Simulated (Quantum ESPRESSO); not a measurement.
# How the atoms sit in SiO₂

Cristobalite (SiO₂), tetragonal, space group P4₁2₁2 (No. 92), a = 5.023 Å and c = 7.001 Å. This is the relaxed structure, by PBEsol in Quantum ESPRESSO.

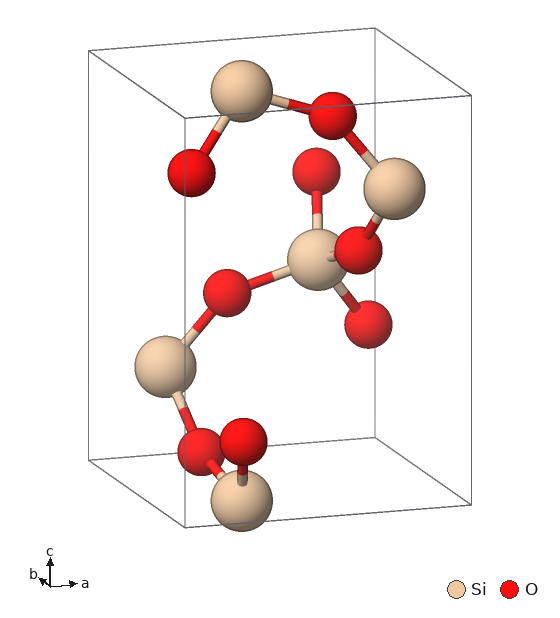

An atom on a face belongs half to this cell, one on an edge a quarter and one at a corner an eighth, since the neighbouring cells share it. That gives:

| element | place | drawn | share of each | atoms |
| --- | --- | --- | --- | --- |
| Si | on a face | 2 | 1/2 | 1 |
| Si | inside | 3 | 1 | 3 |
| O | inside | 8 | 1 | 8 |

So the cell holds 4 Si and 8 O, which is four formula units of SiO₂.

Its volume is 176.64 Å³ and the atoms in it weigh 240.33 u, so the density is 240.33 × 1.6605 / 176.64 = 2.26 g/cm³.

Cost of the run (Quantum ESPRESSO's pw.x, cell relaxation, PBEsol, SiO2, 12 atoms, k-mesh 4×4×4, cutoff 612.3 eV): 3.9 min of wall time on 4 MPI ranks of Arm Neoverse V2, shared host.

[This study's Quantum ESPRESSO runs used version 7.5.]
